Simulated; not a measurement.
# MgSiH₂ (triplet): B3LYP, r2SCANh, wB97M-V over a scan of the scale of all distances, 6-31G

Aim: run MgSiH₂ (triplet) with these functionals over a scan of the scale of all distances, and hold them against the top wave-function level at the same points.

Program: an electronic-structure code, Gaussian basis. Level of theory: 6-31G, all electrons in the functionals. These are calculated values, not measurements.

Plan: B3LYP, r2SCANh, wB97M-V, at 0.871; 1.000; 1.127; 1.317; 1.526; 1.733; 1.981; 2.378.

23 further runs of the same task are left out: 4 for a known fault of the program, 13 that didn't finish, 6 set aside as unsound or not needed. Runs told in other sessions of the task aren't counted.

## (1) The geometry

The geometry derives from a PBE0/def2-TZVP stationary point (not a proven minimum). All distances are scaled together.

4 atoms, charge 0, spin multiplicity 3.

Atoms are counted from 1 here; the program's logs count them from 0.

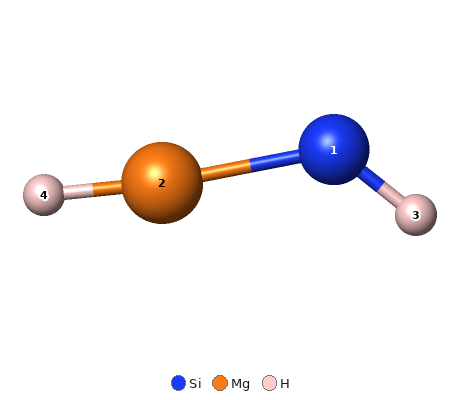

The structure; silicon blue, magnesium orange, hydrogen pink; atoms are numbered from 1 in the order of the file.

No dispersion term is added; wB97M-V holds VV10 nonlocal correlation. B3LYP takes the VWN-RPA correlation.

The geometry shown and the zero of energy belong to the point 1.000. The yardstick, FCI, and other wave-function levels (R restricted, U unrestricted, valence and pair active spaces) come from earlier runs.

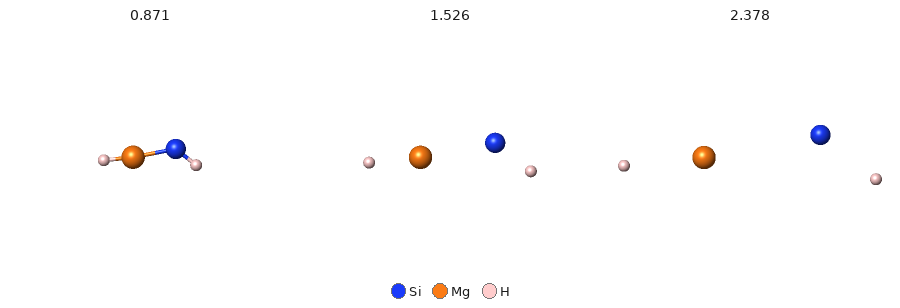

Three points of the scan; sticks are drawn by distance.

## (2) B3LYP, 0.871

Input file in.yaml:

```yaml
crystal:
  periodic: [false, false, false]
  atoms:
    - {symbol: Si, position_ang: [0.000000, -0.072486, 1.023562]}
    - {symbol: Mg, position_ang: [0.000000, 0.047580, -1.153314]}
    - {symbol: H, position_ang: [0.000000, 0.876239, 1.921707]}
    - {symbol: H, position_ang: [0.000000, -0.003790, -2.632016]}
basis:
  gaussian: {orbitals: 6-31G}
magnetization: {spin_polarized: true, initial_magnetization: 2}
hamiltonian: {xc: {name: B3LYP}}
```

Launch:

```sh
> dft run in.yaml --threads 1 --pin off --events-out ev --progress --plain --max-ram 2393MiB
```

Log, shortened:

```text
Functional definition: B3LYP
  name "B3LYP"
  cite "Stephens, Devlin, Chabalowski & Frisch, J. Phys. Chem. 98, 11623 (1994) doi:10.1021/j100096a001"
  cite "Becke, Phys. Rev. A 38, 3098 (1988) doi:10.1103/PhysRevA.38.3098"
  cite "Lee, Yang & Parr, Phys. Rev. B 37, 785 (1988) doi:10.1103/PhysRevB.37.785"
  cite "Vosko, Wilk & Nusair, Can. J. Phys. 58, 1200 (1980) doi:10.1139/p80-159"
[...]
336 factors; integrals over basis functions are off by at most 1.5e-4 eV
[...]
mean field -13350.41607381 eV, -490.6187414757 hartree, gradient 4.4e-5 eV, S^2 2.003613; 0 other end points of the search recorded, 0 dependent functions left out
reference -13350.41630498 eV, -490.6187499710 hartree; 15, 13 occupied and 15, 17 virtual orbitals, 336 factors
Total energy: -13350.41630498 eV, -490.6187499710 hartree
```

It took 1.2 s on 1 thread of Arm Neoverse V2, shared host.

From the report: ⟨S²⟩ of the determinant 2.004 (pure triplet: 2.00).

## (3) B3LYP, 1.000

Input file in.yaml:

```yaml
crystal:
  periodic: [false, false, false]
  atoms:
    - {symbol: Si, position_ang: [0.000000, -0.083222, 1.175157]}
    - {symbol: Mg, position_ang: [0.000000, 0.054627, -1.324126]}
    - {symbol: H, position_ang: [0.000000, 1.006015, 2.206323]}
    - {symbol: H, position_ang: [0.000000, -0.004351, -3.021832]}
basis:
  gaussian: {orbitals: 6-31G}
magnetization: {spin_polarized: true, initial_magnetization: 2}
hamiltonian: {xc: {name: B3LYP}}
```

Launched as before.

Log, shortened:

```text
Functional definition: B3LYP
  name "B3LYP"
  cite "Stephens, Devlin, Chabalowski & Frisch, J. Phys. Chem. 98, 11623 (1994) doi:10.1021/j100096a001"
  cite "Becke, Phys. Rev. A 38, 3098 (1988) doi:10.1103/PhysRevA.38.3098"
  cite "Lee, Yang & Parr, Phys. Rev. B 37, 785 (1988) doi:10.1103/PhysRevB.37.785"
  cite "Vosko, Wilk & Nusair, Can. J. Phys. 58, 1200 (1980) doi:10.1139/p80-159"
[...]
336 factors; integrals over basis functions are off by at most 2.0e-4 eV
[...]
mean field -13351.81166969 eV, -490.6700286780 hartree, gradient 2.3e-5 eV, S^2 2.003475; 0 other end points of the search recorded, 0 dependent functions left out
reference -13351.81191018 eV, -490.6700375159 hartree; 15, 13 occupied and 15, 17 virtual orbitals, 336 factors
Total energy: -13351.81191018 eV, -490.6700375159 hartree
```

Wall time 1.3 s (1 thread of Arm Neoverse V2, shared host).

From the report: ⟨S²⟩ of the determinant 2.003 (pure triplet: 2.00).

## (4) B3LYP, 1.127

Input file in.yaml:

```yaml
crystal:
  periodic: [false, false, false]
  atoms:
    - {symbol: Si, position_ang: [0.000000, -0.093791, 1.324402]}
    - {symbol: Mg, position_ang: [0.000000, 0.061565, -1.492290]}
    - {symbol: H, position_ang: [0.000000, 1.133779, 2.486526]}
    - {symbol: H, position_ang: [0.000000, -0.004903, -3.405605]}
basis:
  gaussian: {orbitals: 6-31G}
magnetization: {spin_polarized: true, initial_magnetization: 2}
hamiltonian: {xc: {name: B3LYP}}
```

The command is unchanged.

Log, shortened:

```text
Functional definition: B3LYP
  name "B3LYP"
  cite "Stephens, Devlin, Chabalowski & Frisch, J. Phys. Chem. 98, 11623 (1994) doi:10.1021/j100096a001"
  cite "Becke, Phys. Rev. A 38, 3098 (1988) doi:10.1103/PhysRevA.38.3098"
  cite "Lee, Yang & Parr, Phys. Rev. B 37, 785 (1988) doi:10.1103/PhysRevB.37.785"
  cite "Vosko, Wilk & Nusair, Can. J. Phys. 58, 1200 (1980) doi:10.1139/p80-159"
[...]
336 factors; integrals over basis functions are off by at most 2.2e-4 eV
[...]
mean field -13351.34410356 eV, -490.6528459396 hartree, gradient 3.2e-5 eV, S^2 2.003493; 0 other end points of the search recorded, 0 dependent functions left out
reference -13351.34434498 eV, -490.6528548118 hartree; 15, 13 occupied and 15, 17 virtual orbitals, 336 factors
Total energy: -13351.34434498 eV, -490.6528548118 hartree
```

Wall time 1.3 s (1 thread of Arm Neoverse V2, shared host).

From the report: ⟨S²⟩ of the determinant 2.003 (pure triplet: 2.00).

From 1.000: +0.468 eV.

## (5) B3LYP, 1.317

Input file in.yaml:

```yaml
crystal:
  periodic: [false, false, false]
  atoms:
    - {symbol: Si, position_ang: [0.000000, -0.109603, 1.547682]}
    - {symbol: Mg, position_ang: [0.000000, 0.071944, -1.743874]}
    - {symbol: H, position_ang: [0.000000, 1.324922, 2.905727]}
    - {symbol: H, position_ang: [0.000000, -0.005730, -3.979753]}
basis:
  gaussian: {orbitals: 6-31G}
magnetization: {spin_polarized: true, initial_magnetization: 2}
hamiltonian: {xc: {name: B3LYP}}
```

Same command.

Log, shortened:

```text
Functional definition: B3LYP
  name "B3LYP"
  cite "Stephens, Devlin, Chabalowski & Frisch, J. Phys. Chem. 98, 11623 (1994) doi:10.1021/j100096a001"
  cite "Becke, Phys. Rev. A 38, 3098 (1988) doi:10.1103/PhysRevA.38.3098"
  cite "Lee, Yang & Parr, Phys. Rev. B 37, 785 (1988) doi:10.1103/PhysRevB.37.785"
  cite "Vosko, Wilk & Nusair, Can. J. Phys. 58, 1200 (1980) doi:10.1139/p80-159"
[...]
336 factors; integrals over basis functions are off by at most 1.9e-4 eV
[...]
mean field -13349.68495383 eV, -490.5918733119 hartree, gradient 6.7e-6 eV, S^2 2.024312; 2 other end points of the search recorded, 0 dependent functions left out
reference -13349.68520058 eV, -490.5918823797 hartree; 15, 13 occupied and 15, 17 virtual orbitals, 336 factors
Total energy: -13349.68520058 eV, -490.5918823797 hartree
```

Wall time 1.1 s (1 thread of Arm Neoverse V2, shared host).

From the report: ⟨S²⟩ of the determinant 2.024 (pure triplet: 2.00).

From 1.000: +2.127 eV.

## (6) B3LYP, 1.526

Input file in.yaml:

```yaml
crystal:
  periodic: [false, false, false]
  atoms:
    - {symbol: Si, position_ang: [0.000000, -0.126997, 1.793289]}
    - {symbol: Mg, position_ang: [0.000000, 0.083361, -2.020616]}
    - {symbol: H, position_ang: [0.000000, 1.535179, 3.366849]}
    - {symbol: H, position_ang: [0.000000, -0.006639, -4.611316]}
basis:
  gaussian: {orbitals: 6-31G}
magnetization: {spin_polarized: true, initial_magnetization: 2}
hamiltonian: {xc: {name: B3LYP}}
```

The command is unchanged.

Log, shortened:

```text
Functional definition: B3LYP
  name "B3LYP"
  cite "Stephens, Devlin, Chabalowski & Frisch, J. Phys. Chem. 98, 11623 (1994) doi:10.1021/j100096a001"
  cite "Becke, Phys. Rev. A 38, 3098 (1988) doi:10.1103/PhysRevA.38.3098"
  cite "Lee, Yang & Parr, Phys. Rev. B 37, 785 (1988) doi:10.1103/PhysRevB.37.785"
  cite "Vosko, Wilk & Nusair, Can. J. Phys. 58, 1200 (1980) doi:10.1139/p80-159"
[...]
336 factors; integrals over basis functions are off by at most 1.8e-4 eV
[...]
mean field -13348.05879390 eV, -490.5321130368 hartree, gradient 9.8e-6 eV, S^2 2.077941; 8 other end points of the search recorded, 0 dependent functions left out
reference -13348.05905063 eV, -490.5321224713 hartree; 15, 13 occupied and 15, 17 virtual orbitals, 336 factors
Total energy: -13348.05905063 eV, -490.5321224713 hartree
```

Run time: 2.4 s. Hardware: 1 thread of Arm Neoverse V2, shared host.

From the report: ⟨S²⟩ of the determinant 2.078 (pure triplet: 2.00).

From 1.000: +3.753 eV.

## (7) B3LYP, 1.733

Input file in.yaml:

```yaml
crystal:
  periodic: [false, false, false]
  atoms:
    - {symbol: Si, position_ang: [0.000000, -0.144224, 2.036547]}
    - {symbol: Mg, position_ang: [0.000000, 0.094669, -2.294711]}
    - {symbol: H, position_ang: [0.000000, 1.743424, 3.823558]}
    - {symbol: H, position_ang: [0.000000, -0.007540, -5.236835]}
basis:
  gaussian: {orbitals: 6-31G}
magnetization: {spin_polarized: true, initial_magnetization: 2}
hamiltonian: {xc: {name: B3LYP}}
```

The command is unchanged.

Log, shortened:

```text
Functional definition: B3LYP
  name "B3LYP"
  cite "Stephens, Devlin, Chabalowski & Frisch, J. Phys. Chem. 98, 11623 (1994) doi:10.1021/j100096a001"
  cite "Becke, Phys. Rev. A 38, 3098 (1988) doi:10.1103/PhysRevA.38.3098"
  cite "Lee, Yang & Parr, Phys. Rev. B 37, 785 (1988) doi:10.1103/PhysRevB.37.785"
  cite "Vosko, Wilk & Nusair, Can. J. Phys. 58, 1200 (1980) doi:10.1139/p80-159"
[...]
336 factors; integrals over basis functions are off by at most 2.5e-4 eV
[...]
mean field -13346.97257085 eV, -490.4921950760 hartree, gradient 5.9e-6 eV, S^2 2.290414; 8 other end points of the search recorded, 0 dependent functions left out
reference -13346.97284078 eV, -490.4922049956 hartree; 15, 13 occupied and 15, 17 virtual orbitals, 336 factors
Total energy: -13346.97284078 eV, -490.4922049956 hartree
```

Wall time 3.1 s (1 thread of Arm Neoverse V2, shared host).

From the report: ⟨S²⟩ of the determinant 2.290 (pure triplet: 2.00).

From 1.000: +4.839 eV.

## (8) B3LYP, 1.981

Input file in.yaml:

```yaml
crystal:
  periodic: [false, false, false]
  atoms:
    - {symbol: Si, position_ang: [0.000000, -0.164863, 2.327986]}
    - {symbol: Mg, position_ang: [0.000000, 0.108216, -2.623094]}
    - {symbol: H, position_ang: [0.000000, 1.992916, 4.370726]}
    - {symbol: H, position_ang: [0.000000, -0.008619, -5.986249]}
basis:
  gaussian: {orbitals: 6-31G}
magnetization: {spin_polarized: true, initial_magnetization: 2}
hamiltonian: {xc: {name: B3LYP}}
```

Launched as before.

Log, shortened:

```text
Functional definition: B3LYP
  name "B3LYP"
  cite "Stephens, Devlin, Chabalowski & Frisch, J. Phys. Chem. 98, 11623 (1994) doi:10.1021/j100096a001"
  cite "Becke, Phys. Rev. A 38, 3098 (1988) doi:10.1103/PhysRevA.38.3098"
  cite "Lee, Yang & Parr, Phys. Rev. B 37, 785 (1988) doi:10.1103/PhysRevB.37.785"
  cite "Vosko, Wilk & Nusair, Can. J. Phys. 58, 1200 (1980) doi:10.1139/p80-159"
[...]
337 factors; integrals over basis functions are off by at most 4.0e-4 eV
[...]
mean field -13346.29126632 eV, -490.4671575961 hartree, gradient 5.4e-6 eV, S^2 2.638529; 16 other end points of the search recorded, 0 dependent functions left out
reference -13346.29155669 eV, -490.4671682668 hartree; 15, 13 occupied and 15, 17 virtual orbitals, 337 factors
Total energy: -13346.29155669 eV, -490.4671682668 hartree
```

It took 9 s on 1 thread of Arm Neoverse V2, shared host.

From the report: ⟨S²⟩ of the determinant 2.639 (pure triplet: 2.00). The determinant of B3LYP (⟨S²⟩ 2.64) is far from a pure spin state, so its energy mixes those of several spin states; that is harmless only where they are near-degenerate.

From 1.000: +5.520 eV.

## (9) B3LYP, 2.378

Input file in.yaml:

```yaml
crystal:
  periodic: [false, false, false]
  atoms:
    - {symbol: Si, position_ang: [0.000000, -0.197902, 2.794523]}
    - {symbol: Mg, position_ang: [0.000000, 0.129903, -3.148772]}
    - {symbol: H, position_ang: [0.000000, 2.392304, 5.246636]}
    - {symbol: H, position_ang: [0.000000, -0.010346, -7.185917]}
basis:
  gaussian: {orbitals: 6-31G}
magnetization: {spin_polarized: true, initial_magnetization: 2}
hamiltonian: {xc: {name: B3LYP}}
```

Same command.

Log, shortened:

```text
Functional definition: B3LYP
  name "B3LYP"
  cite "Stephens, Devlin, Chabalowski & Frisch, J. Phys. Chem. 98, 11623 (1994) doi:10.1021/j100096a001"
  cite "Becke, Phys. Rev. A 38, 3098 (1988) doi:10.1103/PhysRevA.38.3098"
  cite "Lee, Yang & Parr, Phys. Rev. B 37, 785 (1988) doi:10.1103/PhysRevB.37.785"
  cite "Vosko, Wilk & Nusair, Can. J. Phys. 58, 1200 (1980) doi:10.1139/p80-159"
[...]
338 factors; integrals over basis functions are off by at most 2.2e-4 eV
[...]
mean field -13345.89597643 eV, -490.4526309605 hartree, gradient 1.9e-6 eV, S^2 2.897321; 15 other end points of the search recorded, 0 dependent functions left out
reference -13345.89629887 eV, -490.4526428100 hartree; 15, 13 occupied and 15, 17 virtual orbitals, 338 factors
Total energy: -13345.89629887 eV, -490.4526428100 hartree
```

Wall time 12 s (1 thread of Arm Neoverse V2, shared host).

From the report: ⟨S²⟩ of the determinant 2.897 (pure triplet: 2.00). The determinant of B3LYP (⟨S²⟩ 2.90) is far from a pure spin state, so its energy mixes those of several spin states; that is harmless only where they are near-degenerate.

From 1.000: +5.916 eV.

## (10) r2SCANh, 0.871

Input file in.yaml:

```yaml
crystal:
  periodic: [false, false, false]
  atoms:
    - {symbol: Si, position_ang: [0.000000, -0.072486, 1.023562]}
    - {symbol: Mg, position_ang: [0.000000, 0.047580, -1.153314]}
    - {symbol: H, position_ang: [0.000000, 0.876239, 1.921707]}
    - {symbol: H, position_ang: [0.000000, -0.003790, -2.632016]}
basis:
  gaussian: {orbitals: 6-31G}
magnetization: {spin_polarized: true, initial_magnetization: 2}
hamiltonian: {xc: {name: r2SCANh}}
```

Same command.

Log, shortened:

```text
Functional definition: r2SCANh
  name "r2SCANh"
  cite "Bursch, Neugebauer, Ehlert & Grimme, J. Chem. Phys. 156, 134105 (2022) doi:10.1063/5.0086040"
  cite "Furness, Kaplan, Ning, Perdew & Sun, J. Phys. Chem. Lett. 11, 8208 (2020) doi:10.1021/acs.jpclett.0c02405"
  cite "Furness, Kaplan, Ning, Perdew & Sun, J. Phys. Chem. Lett. 11, 9248 (2020) doi:10.1021/acs.jpclett.0c03077"
  parent r2scan
[...]
336 factors; integrals over basis functions are off by at most 1.5e-4 eV
[...]
mean field -13347.72821216 eV, -490.5199643817 hartree, gradient 1.5e-5 eV, S^2 2.008229; 0 other end points of the search recorded, 0 dependent functions left out
reference -13347.72823010 eV, -490.5199650412 hartree; 15, 13 occupied and 15, 17 virtual orbitals, 336 factors
Total energy: -13347.72823010 eV, -490.5199650412 hartree
```

Wall time 2.4 s (1 thread of Arm Neoverse V2, shared host).

From the report: ⟨S²⟩ of the determinant 2.008 (pure triplet: 2.00).

## (11) r2SCANh, 1.000

Input file in.yaml:

```yaml
crystal:
  periodic: [false, false, false]
  atoms:
    - {symbol: Si, position_ang: [0.000000, -0.083222, 1.175157]}
    - {symbol: Mg, position_ang: [0.000000, 0.054627, -1.324126]}
    - {symbol: H, position_ang: [0.000000, 1.006015, 2.206323]}
    - {symbol: H, position_ang: [0.000000, -0.004351, -3.021832]}
basis:
  gaussian: {orbitals: 6-31G}
magnetization: {spin_polarized: true, initial_magnetization: 2}
hamiltonian: {xc: {name: r2SCANh}}
```

Same command.

Log, shortened:

```text
Functional definition: r2SCANh
  name "r2SCANh"
  cite "Bursch, Neugebauer, Ehlert & Grimme, J. Chem. Phys. 156, 134105 (2022) doi:10.1063/5.0086040"
  cite "Furness, Kaplan, Ning, Perdew & Sun, J. Phys. Chem. Lett. 11, 8208 (2020) doi:10.1021/acs.jpclett.0c02405"
  cite "Furness, Kaplan, Ning, Perdew & Sun, J. Phys. Chem. Lett. 11, 9248 (2020) doi:10.1021/acs.jpclett.0c03077"
  parent r2scan
[...]
336 factors; integrals over basis functions are off by at most 2.0e-4 eV
[...]
mean field -13349.13182826 eV, -490.5715463222 hartree, gradient 5.0e-5 eV, S^2 2.008205; 0 other end points of the search recorded, 0 dependent functions left out
reference -13349.13184699 eV, -490.5715470103 hartree; 15, 13 occupied and 15, 17 virtual orbitals, 336 factors
Total energy: -13349.13184699 eV, -490.5715470103 hartree
```

Wall time 2.5 s (1 thread of Arm Neoverse V2, shared host).

From the report: ⟨S²⟩ of the determinant 2.008 (pure triplet: 2.00).

## (12) r2SCANh, 1.127

Input file in.yaml:

```yaml
crystal:
  periodic: [false, false, false]
  atoms:
    - {symbol: Si, position_ang: [0.000000, -0.093791, 1.324402]}
    - {symbol: Mg, position_ang: [0.000000, 0.061565, -1.492290]}
    - {symbol: H, position_ang: [0.000000, 1.133779, 2.486526]}
    - {symbol: H, position_ang: [0.000000, -0.004903, -3.405605]}
basis:
  gaussian: {orbitals: 6-31G}
magnetization: {spin_polarized: true, initial_magnetization: 2}
hamiltonian: {xc: {name: r2SCANh}}
```

Launched as before.

Log, shortened:

```text
Functional definition: r2SCANh
  name "r2SCANh"
  cite "Bursch, Neugebauer, Ehlert & Grimme, J. Chem. Phys. 156, 134105 (2022) doi:10.1063/5.0086040"
  cite "Furness, Kaplan, Ning, Perdew & Sun, J. Phys. Chem. Lett. 11, 8208 (2020) doi:10.1021/acs.jpclett.0c02405"
  cite "Furness, Kaplan, Ning, Perdew & Sun, J. Phys. Chem. Lett. 11, 9248 (2020) doi:10.1021/acs.jpclett.0c03077"
  parent r2scan
[...]
336 factors; integrals over basis functions are off by at most 2.2e-4 eV
[...]
mean field -13348.61709177 eV, -490.5526301050 hartree, gradient 7.0e-5 eV, S^2 2.007676; 0 other end points of the search recorded, 0 dependent functions left out
reference -13348.61711083 eV, -490.5526308055 hartree; 15, 13 occupied and 15, 17 virtual orbitals, 336 factors
Total energy: -13348.61711083 eV, -490.5526308055 hartree
```

Run time: 2.4 s. Hardware: 1 thread of Arm Neoverse V2, shared host.

From the report: ⟨S²⟩ of the determinant 2.008 (pure triplet: 2.00).

From 1.000: +0.515 eV.

## (13) r2SCANh, 1.317

Input file in.yaml:

```yaml
crystal:
  periodic: [false, false, false]
  atoms:
    - {symbol: Si, position_ang: [0.000000, -0.109603, 1.547682]}
    - {symbol: Mg, position_ang: [0.000000, 0.071944, -1.743874]}
    - {symbol: H, position_ang: [0.000000, 1.324922, 2.905727]}
    - {symbol: H, position_ang: [0.000000, -0.005730, -3.979753]}
basis:
  gaussian: {orbitals: 6-31G}
magnetization: {spin_polarized: true, initial_magnetization: 2}
hamiltonian: {xc: {name: r2SCANh}}
```

Same command.

Log, shortened:

```text
Functional definition: r2SCANh
  name "r2SCANh"
  cite "Bursch, Neugebauer, Ehlert & Grimme, J. Chem. Phys. 156, 134105 (2022) doi:10.1063/5.0086040"
  cite "Furness, Kaplan, Ning, Perdew & Sun, J. Phys. Chem. Lett. 11, 8208 (2020) doi:10.1021/acs.jpclett.0c02405"
  cite "Furness, Kaplan, Ning, Perdew & Sun, J. Phys. Chem. Lett. 11, 9248 (2020) doi:10.1021/acs.jpclett.0c03077"
  parent r2scan
[...]
336 factors; integrals over basis functions are off by at most 1.9e-4 eV
[...]
mean field -13346.81617780 eV, -490.4864477371 hartree, gradient 1.7e-5 eV, S^2 2.039073; 7 other end points of the search recorded, 0 dependent functions left out
reference -13346.81619733 eV, -490.4864484551 hartree; 15, 13 occupied and 15, 17 virtual orbitals, 336 factors
Total energy: -13346.81619733 eV, -490.4864484551 hartree
```

Wall time 5.5 s (1 thread of Arm Neoverse V2, shared host).

From the report: ⟨S²⟩ of the determinant 2.039 (pure triplet: 2.00).

From 1.000: +2.316 eV.

## (14) r2SCANh, 1.526

Input file in.yaml:

```yaml
crystal:
  periodic: [false, false, false]
  atoms:
    - {symbol: Si, position_ang: [0.000000, -0.126997, 1.793289]}
    - {symbol: Mg, position_ang: [0.000000, 0.083361, -2.020616]}
    - {symbol: H, position_ang: [0.000000, 1.535179, 3.366849]}
    - {symbol: H, position_ang: [0.000000, -0.006639, -4.611316]}
basis:
  gaussian: {orbitals: 6-31G}
magnetization: {spin_polarized: true, initial_magnetization: 2}
hamiltonian: {xc: {name: r2SCANh}}
```

The command is unchanged.

Log, shortened:

```text
Functional definition: r2SCANh
  name "r2SCANh"
  cite "Bursch, Neugebauer, Ehlert & Grimme, J. Chem. Phys. 156, 134105 (2022) doi:10.1063/5.0086040"
  cite "Furness, Kaplan, Ning, Perdew & Sun, J. Phys. Chem. Lett. 11, 8208 (2020) doi:10.1021/acs.jpclett.0c02405"
  cite "Furness, Kaplan, Ning, Perdew & Sun, J. Phys. Chem. Lett. 11, 9248 (2020) doi:10.1021/acs.jpclett.0c03077"
  parent r2scan
[...]
336 factors; integrals over basis functions are off by at most 1.8e-4 eV
[...]
mean field -13345.03723769 eV, -490.4210728942 hartree, gradient 1.4e-5 eV, S^2 2.220099; 8 other end points of the search recorded, 0 dependent functions left out
reference -13345.03725779 eV, -490.4210736327 hartree; 15, 13 occupied and 15, 17 virtual orbitals, 336 factors
Total energy: -13345.03725779 eV, -490.4210736327 hartree
```

Wall time 6.5 s (1 thread of Arm Neoverse V2, shared host).

From the report: ⟨S²⟩ of the determinant 2.220 (pure triplet: 2.00).

From 1.000: +4.095 eV.

## (15) r2SCANh, 1.733

Input file in.yaml:

```yaml
crystal:
  periodic: [false, false, false]
  atoms:
    - {symbol: Si, position_ang: [0.000000, -0.144224, 2.036547]}
    - {symbol: Mg, position_ang: [0.000000, 0.094669, -2.294711]}
    - {symbol: H, position_ang: [0.000000, 1.743424, 3.823558]}
    - {symbol: H, position_ang: [0.000000, -0.007540, -5.236835]}
basis:
  gaussian: {orbitals: 6-31G}
magnetization: {spin_polarized: true, initial_magnetization: 2}
hamiltonian: {xc: {name: r2SCANh}}
```

The command is unchanged.

Log, shortened:

```text
Functional definition: r2SCANh
  name "r2SCANh"
  cite "Bursch, Neugebauer, Ehlert & Grimme, J. Chem. Phys. 156, 134105 (2022) doi:10.1063/5.0086040"
  cite "Furness, Kaplan, Ning, Perdew & Sun, J. Phys. Chem. Lett. 11, 8208 (2020) doi:10.1021/acs.jpclett.0c02405"
  cite "Furness, Kaplan, Ning, Perdew & Sun, J. Phys. Chem. Lett. 11, 9248 (2020) doi:10.1021/acs.jpclett.0c03077"
  parent r2scan
[...]
336 factors; integrals over basis functions are off by at most 2.5e-4 eV
[...]
mean field -13343.94645087 eV, -490.3809872177 hartree, gradient 7.1e-6 eV, S^2 2.578947; 10 other end points of the search recorded, 0 dependent functions left out
reference -13343.94647146 eV, -490.3809879745 hartree; 15, 13 occupied and 15, 17 virtual orbitals, 336 factors
Total energy: -13343.94647146 eV, -490.3809879745 hartree
```

Run time: 16 s. Hardware: 1 thread of Arm Neoverse V2, shared host.

From the report: ⟨S²⟩ of the determinant 2.579 (pure triplet: 2.00). The determinant of r2SCANh (⟨S²⟩ 2.58) is far from a pure spin state, so its energy mixes those of several spin states; that is harmless only where they are near-degenerate.

From 1.000: +5.185 eV.

(Part 1 of 3 ends here.)
